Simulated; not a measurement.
# How the atoms of NaFeO₂ vibrate

NaFeO₂ in the trigonal space group R3̄m; a = 3.036 Å and c = 16.084 Å. The arrows show how the atoms move in two of the vibrations at the zone centre; half a period later all arrows turn round. Modes computed with PBEsol+U by linear response, at the computed lattice constants.

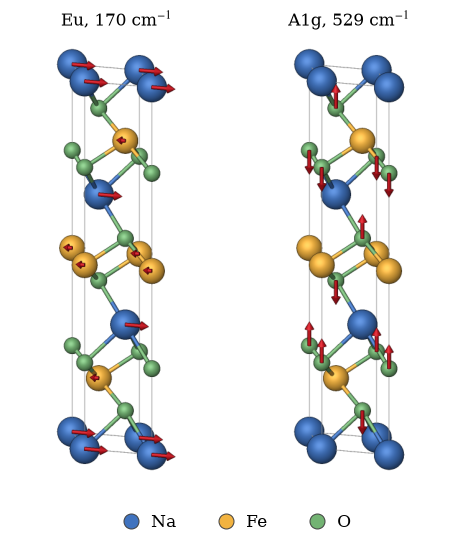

The Eu mode at 170 cm⁻¹ is twofold, so the motion can also point elsewhere; in it Na has 73 % of the kinetic energy. The A1g mode at 529 cm⁻¹: only O atoms move. It absorbs no infrared light.

The run is spin-polarised and ferromagnetic; other magnetic orders weren't compared here.

Measured cost: 4.7 min on 2 threads of AMD EPYC 9R45 (Zen 5), shared host (DFPT phonons, PBEsol+U, spin-polarised, NaFeO2, 4 atoms, k-mesh 12×12×12, cutoff 420 eV).
